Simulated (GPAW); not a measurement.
# Local fields in the response of AlAs

AlAs, cubic, space group F4̄3m (No. 216), a = 5.661 Å. The run used LDA in GPAW, with local fields in the random-phase approximation (RPA), on a mesh of 11 × 11 × 11 k-points, with Lorentzian lines of 0.30 eV full width, widened afterwards by a Gaussian of 0.42 eV to dampen the ripples of the k-mesh.

The dashed curve comes from the same bands and matrix elements, but takes the inner field as uniform.

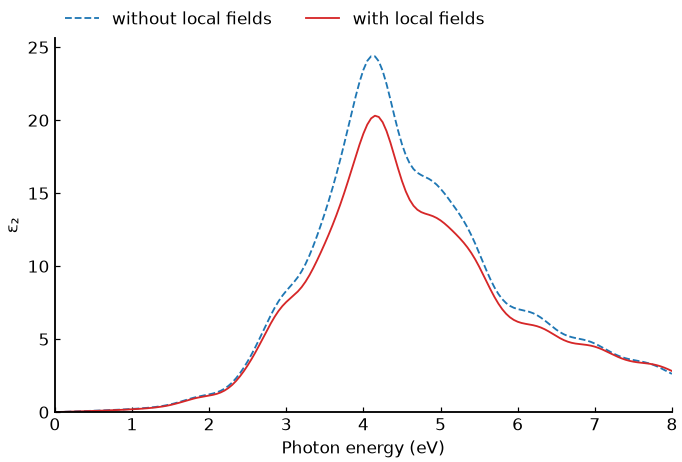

Local fields take the electrons' dielectric constant ε∞ from 10.31 to 9.24, a change of −10.4 %. Over the range shown they shrink the area under ε₂ by 13 %. The tallest peak of ε₂ stays near 4.2 eV while its height goes from 24.4 to 20.3.

Weak waves in the curves can still stem from the k-mesh. Excitons are missing, so measured absorption is stronger near its onset. The smallest gap of all, 1.39 eV on the mesh, is indirect; the weak absorption that sets in there needs phonons and is missing here. LDA as a rule gives too small gaps, so direct absorption probably starts at a higher energy in the real crystal.

Values given without a source come from calculations.

Wall times in the study that this comes from, which may hold more runs than are used here (GPAW, LDA, AlAs, 2 atoms, cutoff 500 eV), all on 1 thread of Arm Neoverse N1, shared host:

| run | k-mesh | local-field cutoff | wall time |
| --- | --- | --- | --- |
| SCF | 7×7×7 | – | 7.3 s |
| states at fixed density | 11×11×11 | – | 2.4 min |
| dielectric function | 11×11×11 | 50 eV | 11 s |

Each time is that of one step. Some steps read the files of earlier runs, which need not all be listed here.
